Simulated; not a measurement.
# C₂H₆BN: one molecule under many settings

Aim: run C₂H₆BN under a spread of inputs, and see what each costs and gives.

Method: the settings change from run to run; program: unnamed code, Gaussian basis.

**1. The molecule**

The geometry comes from an earlier relaxation with PBE0-D4 in a triple-zeta def2 set; it is a stationary point, not always the lowest conformer.

SMILES `B/C=N/C`, 10 atoms, charge 0, spin multiplicity 1.

Atoms are counted from 1 here; the program's logs count them from 0.

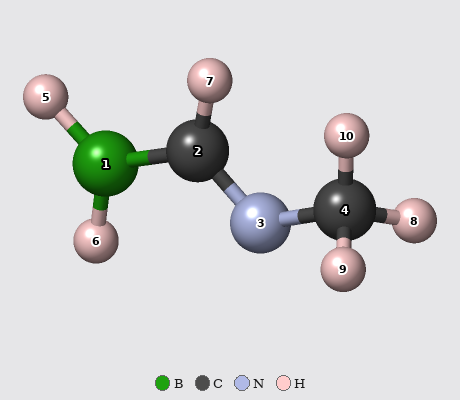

The geometry (boron green, carbon dark grey, nitrogen light blue, hydrogen pink); atoms are numbered from 1 in the order of the file.

As a file:

```xyz
10

B    -1.0613    1.3119   -1.2048
C     0.0073    0.4322   -0.4982
N    -0.3443   -0.3287    0.4645
C     0.6586   -1.1307    1.1029
H    -0.7522    2.0340   -2.1073
H    -2.1925    1.2544   -0.8324
H     1.0663    0.4498   -0.8088
H     0.3609   -2.1816    1.0356
H     0.6742   -0.8871    2.1697
H     1.6659   -1.0053    0.6817
```

**2. PBE0-DH/def2-TZVPD**

The input, in.yaml:

```yaml
crystal:
  periodic: [false, false, false]
  atoms:
    - {symbol: B, position_ang: [-1.061288, 1.311907, -1.204756]}
    - {symbol: C, position_ang: [0.007271, 0.432226, -0.498178]}
    - {symbol: N, position_ang: [-0.344282, -0.328654, 0.464459]}
    - {symbol: C, position_ang: [0.658584, -1.130736, 1.102936]}
    - {symbol: H, position_ang: [-0.752176, 2.033990, -2.107334]}
    - {symbol: H, position_ang: [-2.192549, 1.254377, -0.832363]}
    - {symbol: H, position_ang: [1.066327, 0.449808, -0.808808]}
    - {symbol: H, position_ang: [0.360906, -2.181625, 1.035619]}
    - {symbol: H, position_ang: [0.674228, -0.887059, 2.169674]}
    - {symbol: H, position_ang: [1.665879, -1.005333, 0.681654]}
basis:
  gaussian: {orbitals: def2-TZVPD}
hamiltonian: {xc: {name: PBE0-DH}}
output: {forces: true}
```

On the command line:

```sh
dft run in.yaml --threads 2 --pin off --events-out ev --progress --plain --max-ram 4352MiB
```

Output:

```text
Functional definition: PBE0-DH
  name "PBE0-DH"
  cite "Brémond & Adamo, J. Chem. Phys. 135, 024106 (2011) doi:10.1063/1.3604569"
  cite "Perdew, Burke & Ernzerhof, Phys. Rev. Lett. 77, 3865 (1996) doi:10.1103/PhysRevLett.77.3865"
  parameter a = 1/2
  parameter c = 1/8
  exchange = (1 - a)*pbe_x + a*exact_x
  correlation = (1 - c)*pbe_c + c*(mp2_os + mp2_ss)
1394 factors; integrals over basis functions are off by at most 8.3e-4 eV
mean field evaluation 1: about -4326.7853 eV, gradient 3.7e1 eV
mean field evaluation 2: about -4326.7820 eV, gradient 3.7e1 eV
mean field evaluation 4: about -4329.9510 eV, gradient 8.8e0 eV
mean field evaluation 8: about -4330.1109 eV, gradient 3.9e-1 eV
mean field evaluation 16: about -4330.1113 eV, gradient 1.3e-5 eV
mean field -4330.11132634 eV, -159.1286561880 hartree, gradient 3.0e-6 eV, S^2 0.000000; 0 other end points of the search recorded, 0 dependent functions left out
4 core orbitals not correlated: weight in the atoms' cores, before any rotation towards them, 1.000 or more for the frozen orbitals, at most 0.000 for the correlated occupied ones
reference -4330.11135086 eV, -159.1286570894 hartree; 11, 11 occupied and 187, 187 virtual orbitals, 1394 factors
second order -20.92844465 eV of doubles, -0.00000000 eV of singles
the calculation of the forces begins
Total energy: -4332.72740644 eV, -159.2247953587 hartree
Atom 0 at    -1.061288     1.311907    -1.204756 Å, force    -0.062311     0.039275    -0.031115 eV/Å
Atom 1 at     0.007271     0.432226    -0.498178 Å, force     0.088194    -0.134466     0.130209 eV/Å
Atom 2 at    -0.344282    -0.328654     0.464459 Å, force     0.100926     0.105433    -0.146296 eV/Å
Atom 3 at     0.658584    -1.130736     1.102936 Å, force     0.031326    -0.061290     0.060479 eV/Å
Atom 4 at    -0.752176     2.033990    -2.107334 Å, force    -0.017929    -0.049847     0.062349 eV/Å
Atom 5 at    -2.192549     1.254377    -0.832363 Å, force     0.078153     0.002942    -0.023430 eV/Å
Atom 6 at     1.066327     0.449808    -0.808808 Å, force    -0.133009    -0.010884     0.048684 eV/Å
Atom 7 at     0.360906    -2.181625     1.035619 Å, force     0.038926     0.126670    -0.008753 eV/Å
Atom 8 at     0.674228    -0.887059     2.169674 Å, force     0.004345    -0.014044    -0.132114 eV/Å
Atom 9 at     1.665879    -1.005333     0.681654 Å, force    -0.128621    -0.003788     0.039988 eV/Å
Dipole moment:     0.357622    -0.101799     0.017999 e Å
```

It took 13 s on 2 threads of Arm Neoverse V2, shared host; peak memory 0.67 GiB.

Largest force 0.207 eV/Å, dipole 1.79 D.

**3. B2GP-PLYP/def2-TZVPD**

Set apart from the defaults: high accuracy.

in.yaml, as its differences from that of step 2:

```diff
@@ -15,3 +15,4 @@
   gaussian: {orbitals: def2-TZVPD}
-hamiltonian: {xc: {name: PBE0-DH}}
+hamiltonian: {xc: {name: B2GP-PLYP}}
+accuracy: high
 output: {forces: true}
```

Same command.

Output:

```text
Functional definition: B2GP-PLYP
  name "B2GP-PLYP"
  cite "Karton, Tarnopolsky, Lamère, Schatz & Martin, J. Phys. Chem. A 112, 12868 (2008) doi:10.1021/jp801805p"
  cite "Becke, Phys. Rev. A 38, 3098 (1988) doi:10.1103/PhysRevA.38.3098"
  cite "Lee, Yang & Parr, Phys. Rev. B 37, 785 (1988) doi:10.1103/PhysRevB.37.785"
  parameter a = 0.65
  parameter c = 0.36
  exchange = (1 - a)*b88_x + a*exact_x
  correlation = (1 - c)*lyp_c + c*(mp2_os + mp2_ss)
3395 factors; integrals over basis functions are off by at most 3.8e-9 eV
mean field evaluation 1: about -4323.1698 eV, gradient 3.5e1 eV
mean field evaluation 2: about -4323.1689 eV, gradient 3.5e1 eV
mean field evaluation 4: about -4326.0244 eV, gradient 6.8e0 eV
mean field evaluation 8: about -4326.1221 eV, gradient 2.8e-1 eV
mean field evaluation 16: about -4326.1224 eV, gradient 1.6e-5 eV
mean field -4326.12239753 eV, -158.9820657582 hartree, gradient 2.9e-8 eV, S^2 0.000000; 0 other end points of the search recorded, 0 dependent functions left out
4 core orbitals not correlated: weight in the atoms' cores, before any rotation towards them, 1.000 or more for the frozen orbitals, at most 0.000 for the correlated occupied ones
reference -4326.12241949 eV, -158.9820665652 hartree; 11, 11 occupied and 187, 187 virtual orbitals, 3395 factors
second order -19.57732901 eV of doubles, -0.00000000 eV of singles
the calculation of the forces begins
Total energy: -4333.17025794 eV, -159.2410698509 hartree
Atom 0 at    -1.061288     1.311907    -1.204756 Å, force    -0.155446     0.127540    -0.105989 eV/Å
Atom 1 at     0.007271     0.432226    -0.498178 Å, force     0.211624     0.158928    -0.237662 eV/Å
Atom 2 at    -0.344282    -0.328654     0.464459 Å, force    -0.215654    -0.025352     0.089186 eV/Å
Atom 3 at     0.658584    -1.130736     1.102936 Å, force     0.217385    -0.281375     0.260295 eV/Å
Atom 4 at    -0.752176     2.033990    -2.107334 Å, force    -0.034365    -0.091384     0.113887 eV/Å
Atom 5 at    -2.192549     1.254377    -0.832363 Å, force     0.144869     0.009792    -0.049275 eV/Å
Atom 6 at     1.066327     0.449808    -0.808808 Å, force    -0.120725    -0.007208     0.041150 eV/Å
Atom 7 at     0.360906    -2.181625     1.035619 Å, force     0.049614     0.122303    -0.014544 eV/Å
Atom 8 at     0.674228    -0.887059     2.169674 Å, force     0.016829    -0.010916    -0.131303 eV/Å
Atom 9 at     1.665879    -1.005333     0.681654 Å, force    -0.114130    -0.002328     0.034256 eV/Å
Dipole moment:     0.353941    -0.095292     0.011593 e Å
```

Run time: 42 s. Hardware: 2 threads of Arm Neoverse V2, shared host; peak memory 1.1 GiB.

Largest force 0.441 eV/Å, dipole 1.76 D.

**4. r2SCANh/def2-mTZVP**

This run has charge -1, multiplicity 2, atoms shaken by 0.15 Å.

The input, in.yaml:

```yaml
crystal:
  periodic: [false, false, false]
  atoms:
    - {symbol: B, position_ang: [-1.168836, 1.363248, -1.140415]}
    - {symbol: C, position_ang: [0.002023, 0.403953, -0.432450]}
    - {symbol: N, position_ang: [-0.490245, -0.472576, 0.101582]}
    - {symbol: C, position_ang: [0.772658, -1.266824, 1.306881]}
    - {symbol: H, position_ang: [-0.814155, 2.132167, -2.039638]}
    - {symbol: H, position_ang: [-2.203712, 1.155783, -0.750037]}
    - {symbol: H, position_ang: [1.041262, 0.184964, -0.570377]}
    - {symbol: H, position_ang: [0.214072, -2.412799, 0.895583]}
    - {symbol: H, position_ang: [0.711044, -1.049521, 1.972058]}
    - {symbol: H, position_ang: [1.617269, -1.113347, 0.575933]}
basis:
  gaussian: {orbitals: def2-mTZVP}
total_charge: -1
magnetization: {spin_polarized: true, initial_magnetization: 1}
hamiltonian: {xc: {name: r2SCANh}}
```

The command is unchanged.

Output:

```text
Functional definition: r2SCANh
  name "r2SCANh"
  cite "Bursch, Neugebauer, Ehlert & Grimme, J. Chem. Phys. 156, 134105 (2022) doi:10.1063/5.0086040"
  cite "Furness, Kaplan, Ning, Perdew & Sun, J. Phys. Chem. Lett. 11, 8208 (2020) doi:10.1021/acs.jpclett.0c02405"
  cite "Furness, Kaplan, Ning, Perdew & Sun, J. Phys. Chem. Lett. 11, 9248 (2020) doi:10.1021/acs.jpclett.0c03077"
  parent r2scan
  parameter a = 0.1
  parameter k0 = 0.174
  parameter k1 = 0.065
  parameter a1 = 4.9479
  exchange = (1 - a)*r2scan_x(k0 = k0, k1 = k1, a1 = a1) + a*exact_x
  correlation = r2scan_c
944 factors; their error is unknown
mean field evaluation 1: about -4318.9666 eV, gradient 3.5e1 eV
mean field evaluation 2: about -4314.6827 eV, gradient 4.1e1 eV
mean field evaluation 4: about -4324.9185 eV, gradient 3.7e0 eV
mean field evaluation 8: about -4325.0051 eV, gradient 2.4e-1 eV
mean field evaluation 16: about -4324.9738 eV, gradient 4.7e-3 eV
mean field -4324.97384082 eV, -158.9398570775 hartree, gradient 2.9e-5 eV, S^2 0.767495; 2 other end points of the search recorded, 0 dependent functions left out
reference -4324.97385616 eV, -158.9398576415 hartree; 16, 15 occupied and 78, 79 virtual orbitals, 944 factors
Total energy: -4324.97385616 eV, -158.9398576415 hartree
```

It took 4.6 s on 2 threads of Arm Neoverse V2, shared host.

⟨S²⟩ 0.767.

**5. wB97X-V/cc-pVTZ-DK**

Options: finite nuclei.

The input, in.yaml:

```yaml
crystal:
  periodic: [false, false, false]
  atoms:
    - {symbol: B, position_ang: [-1.061288, 1.311907, -1.204756]}
    - {symbol: C, position_ang: [0.007271, 0.432226, -0.498178]}
    - {symbol: N, position_ang: [-0.344282, -0.328654, 0.464459]}
    - {symbol: C, position_ang: [0.658584, -1.130736, 1.102936]}
    - {symbol: H, position_ang: [-0.752176, 2.033990, -2.107334]}
    - {symbol: H, position_ang: [-2.192549, 1.254377, -0.832363]}
    - {symbol: H, position_ang: [1.066327, 0.449808, -0.808808]}
    - {symbol: H, position_ang: [0.360906, -2.181625, 1.035619]}
    - {symbol: H, position_ang: [0.674228, -0.887059, 2.169674]}
    - {symbol: H, position_ang: [1.665879, -1.005333, 0.681654]}
basis:
  gaussian: {orbitals: cc-pVTZ-DK, nuclear_model: gaussian}
hamiltonian: {xc: {name: wB97X-V}}
```

The command is unchanged.

Output:

```text
Functional definition: wB97X-V
  name "wB97X-V"
  cite "Mardirossian & Head-Gordon, Phys. Chem. Chem. Phys. 16, 9904 (2014) doi:10.1039/C3CP54374A"
  cite "Becke, J. Chem. Phys. 107, 8554 (1997) doi:10.1063/1.475007"
  cite "Vydrov & Van Voorhis, J. Chem. Phys. 133, 244103 (2010) doi:10.1063/1.3521275"
  parameter omega = 0.3/bohr
  parameter cx = 0.167
  parameter cx1 = 0.603
  parameter cx2 = 1.194
  parameter css0 = 0.556
  parameter css1 = -0.257
  parameter cos0 = 1.219
  parameter cos1 = -1.850
  parameter b = 6.0
  parameter c = 0.01
  exchange = spin_sum(e_x_unif_sr(omega)*poly(b97_u_x, 1 - cx, cx1, cx2)) + cx*exact_x_sr(omega) + exact_x_lr(omega)
  correlation = spin_sum(e_c_pw_same_spin*poly(b97_u_same, css0, css1))
      + integral(e_c_pw_opposite_spin*poly(b97_u_opposite, cos0, cos1)) + vv10(b, c)
1081 factors; their error is unknown
270 factors; integrals over basis functions are off by at most 1.3e-5 eV
mean field evaluation 1: about -4336.1459 eV, gradient 3.2e1 eV
mean field evaluation 2: about -4337.2112 eV, gradient 2.5e1 eV
mean field evaluation 4: about -4338.5406 eV, gradient 1.8e0 eV
mean field evaluation 8: about -4338.5555 eV, gradient 6.6e-2 eV
mean field evaluation 16: about -4338.5361 eV, gradient 3.0e-5 eV
mean field -4338.53610508 eV, -159.4382610962 hartree, gradient 3.0e-5 eV, S^2 0.000000; 0 other end points of the search recorded, 0 dependent functions left out
reference -4338.53610303 eV, -159.4382610209 hartree; 15, 15 occupied and 189, 189 virtual orbitals, 1081 factors
Total energy: -4338.53610303 eV, -159.4382610209 hartree
Relativity: scalar
```

Run time: 6 s. Hardware: 2 threads of Arm Neoverse V2, shared host; peak memory 0.39 GiB.

**6. CAM-B3LYP/STO-3G**

Set apart from the defaults: coordinates scaled by 1.05, finite nuclei, D4 dispersion.

The input, in.yaml:

```yaml
crystal:
  periodic: [false, false, false]
  atoms:
    - {symbol: B, position_ang: [-1.114352, 1.377503, -1.264994]}
    - {symbol: C, position_ang: [0.007634, 0.453838, -0.523087]}
    - {symbol: N, position_ang: [-0.361497, -0.345087, 0.487682]}
    - {symbol: C, position_ang: [0.691513, -1.187273, 1.158083]}
    - {symbol: H, position_ang: [-0.789784, 2.135690, -2.212701]}
    - {symbol: H, position_ang: [-2.302176, 1.317095, -0.873981]}
    - {symbol: H, position_ang: [1.119644, 0.472298, -0.849249]}
    - {symbol: H, position_ang: [0.378951, -2.290706, 1.087400]}
    - {symbol: H, position_ang: [0.707940, -0.931412, 2.278157]}
    - {symbol: H, position_ang: [1.749173, -1.055600, 0.715736]}
basis:
  gaussian: {orbitals: STO-3G, nuclear_model: gaussian}
hamiltonian: {xc: {name: CAM-B3LYP}, dispersion: d4}
output: {forces: true}
```

Launched as before.

Output:

```text
Functional definition: CAM-B3LYP
  name "CAM-B3LYP"
  cite "Yanai, Tew & Handy, Chem. Phys. Lett. 393, 51 (2004) doi:10.1016/j.cplett.2004.06.011"
  cite "Iikura, Tsuneda, Yanai & Hirao, J. Chem. Phys. 115, 3540 (2001) doi:10.1063/1.1383587"
  cite "Becke, Phys. Rev. A 38, 3098 (1988) doi:10.1103/PhysRevA.38.3098"
  cite "Lee, Yang & Parr, Phys. Rev. B 37, 785 (1988) doi:10.1103/PhysRevB.37.785"
  cite "Vosko, Wilk & Nusair, Can. J. Phys. 58, 1200 (1980) doi:10.1139/p80-159"
  parameter alpha = 0.19
  parameter beta = 0.46
  parameter omega = 0.33/bohr
  parameter ac = 0.81
  # Exact exchange under (alpha + beta erf(omega r))/r, Becke's under what is left of 1/r.
  exchange = (1 - alpha - beta)*b88_x + beta*b88_x_sr(omega) + alpha*exact_x + beta*exact_x_lr(omega)
  correlation = (1 - ac)*vwn5_c + ac*lyp_c
355 factors; integrals over basis functions are off by at most 5.8e-5 eV
151 factors; integrals over basis functions are off by at most 3.2e-6 eV
mean field evaluation 1: about -4277.9286 eV, gradient 2.0e1 eV
mean field evaluation 2: about -4277.5151 eV, gradient 2.6e1 eV
mean field evaluation 4: about -4279.3054 eV, gradient 1.1e0 eV
mean field evaluation 8: about -4279.1986 eV, gradient 1.7e-2 eV
mean field -4279.19859017 eV, -157.2576476439 hartree, gradient 9.1e-6 eV, S^2 0.000000; 0 other end points of the search recorded, 0 dependent functions left out
the calculation of the forces begins
reference -4279.19868047 eV, -157.2576509621 hartree; 15, 15 occupied and 11, 11 virtual orbitals, 355 factors
Total energy: -4279.31515878 eV, -157.2619314612 hartree
Atom 0 at    -1.114352     1.377503    -1.264994 Å, force    -0.095696    -0.043989     0.071537 eV/Å
Atom 1 at     0.007634     0.453838    -0.523087 Å, force     0.457312    -0.050886    -0.063065 eV/Å
Atom 2 at    -0.361497    -0.345087     0.487682 Å, force    -0.570455     0.991250    -0.970713 eV/Å
Atom 3 at     0.691513    -1.187273     1.158083 Å, force     1.462343    -0.862289     0.581293 eV/Å
Atom 4 at    -0.789784     2.135690    -2.212701 Å, force    -0.553329    -1.389614     1.726202 eV/Å
Atom 5 at    -2.302176     1.317095    -0.873981 Å, force     2.093716     0.122220    -0.705663 eV/Å
Atom 6 at     1.119644     0.472298    -0.849249 Å, force    -1.635258     0.065527     0.374323 eV/Å
Atom 7 at     0.378951    -2.290706     1.087400 Å, force     0.418864     1.613567    -0.048658 eV/Å
Atom 8 at     0.707940    -0.931412     2.278157 Å, force    -0.025006    -0.218334    -1.653347 eV/Å
Atom 9 at     1.749173    -1.055600     0.715736 Å, force    -1.552491    -0.227452     0.688092 eV/Å
Dipole moment:     0.340797    -0.097709     0.018078 e Å
```

It took 0.65 s on 2 threads of Arm Neoverse V2, shared host.

Largest force 2.284 eV/Å, dipole 1.71 D.

**7. PBE-QIDH/STO-3G**

The input, in.yaml:

```yaml
crystal:
  periodic: [false, false, false]
  atoms:
    - {symbol: B, position_ang: [-1.061288, 1.311907, -1.204756]}
    - {symbol: C, position_ang: [0.007271, 0.432226, -0.498178]}
    - {symbol: N, position_ang: [-0.344282, -0.328654, 0.464459]}
    - {symbol: C, position_ang: [0.658584, -1.130736, 1.102936]}
    - {symbol: H, position_ang: [-0.752176, 2.033990, -2.107334]}
    - {symbol: H, position_ang: [-2.192549, 1.254377, -0.832363]}
    - {symbol: H, position_ang: [1.066327, 0.449808, -0.808808]}
    - {symbol: H, position_ang: [0.360906, -2.181625, 1.035619]}
    - {symbol: H, position_ang: [0.674228, -0.887059, 2.169674]}
    - {symbol: H, position_ang: [1.665879, -1.005333, 0.681654]}
basis:
  gaussian: {orbitals: STO-3G}
hamiltonian: {xc: {name: PBE-QIDH}}
output: {forces: true}
```

Launched as before.

Output:

```text
Functional definition: PBE-QIDH
  name "PBE-QIDH"
  cite "Brémond, Sancho-García, Pérez-Jiménez & Adamo, J. Chem. Phys. 141, 031101 (2014) doi:10.1063/1.4890314"
  cite "Perdew, Burke & Ernzerhof, Phys. Rev. Lett. 77, 3865 (1996) doi:10.1103/PhysRevLett.77.3865"
  parameter a = 3^(-1/3)
  parameter c = 1/3
  exchange = (1 - a)*pbe_x + a*exact_x
  correlation = (1 - c)*pbe_c + c*(mp2_os + mp2_ss)
355 factors; integrals over basis functions are off by at most 5.5e-5 eV
mean field evaluation 1: about -4269.3905 eV, gradient 1.8e1 eV
mean field evaluation 2: about -4269.4697 eV, gradient 1.8e1 eV
mean field evaluation 4: about -4270.6825 eV, gradient 1.8e0 eV
mean field evaluation 8: about -4270.6973 eV, gradient 5.2e-2 eV
mean field -4270.69730637 eV, -156.9452312266 hartree, gradient 2.5e-6 eV, S^2 0.000000; 0 other end points of the search recorded, 0 dependent functions left out
4 core orbitals not correlated: weight in the atoms' cores, before any rotation towards them, 1.000 or more for the frozen orbitals, at most 0.000 for the correlated occupied ones
reference -4270.69731306 eV, -156.9452314723 hartree; 11, 11 occupied and 11, 11 virtual orbitals, 355 factors
second order -6.39125496 eV of doubles, -0.00000000 eV of singles
the calculation of the forces begins
mean field evaluation 16: about -4270.6303 eV, gradient 1.8e-1 eV
Total energy: -4272.82773138 eV, -157.0235229015 hartree
Atom 0 at    -1.061288     1.311907    -1.204756 Å, force    -0.442336     0.415454    -0.355560 eV/Å
Atom 1 at     0.007271     0.432226    -0.498178 Å, force     1.127032     1.634471    -2.167559 eV/Å
Atom 2 at    -0.344282    -0.328654     0.464459 Å, force    -3.192297    -0.406692     1.339318 eV/Å
Atom 3 at     0.658584    -1.130736     1.102936 Å, force     1.727300    -1.176585     0.865506 eV/Å
Atom 4 at    -0.752176     2.033990    -2.107334 Å, force    -0.250826    -0.501661     0.637648 eV/Å
Atom 5 at    -2.192549     1.254377    -0.832363 Å, force     0.699506     0.081993    -0.281255 eV/Å
Atom 6 at     1.066327     0.449808    -0.808808 Å, force     0.088819     0.138694    -0.182166 eV/Å
Atom 7 at     0.360906    -2.181625     1.035619 Å, force    -0.006318    -0.258127    -0.104627 eV/Å
Atom 8 at     0.674228    -0.887059     2.169674 Å, force     0.086057     0.126549     0.232097 eV/Å
Atom 9 at     1.665879    -1.005333     0.681654 Å, force     0.163063    -0.054096     0.016599 eV/Å
Dipole moment:     0.339671    -0.111431     0.034013 e Å
```

It took 1.2 s on 2 threads of Arm Neoverse V2, shared host.

Largest force 3.486 eV/Å, dipole 1.72 D.

[end of part 1 of 2]
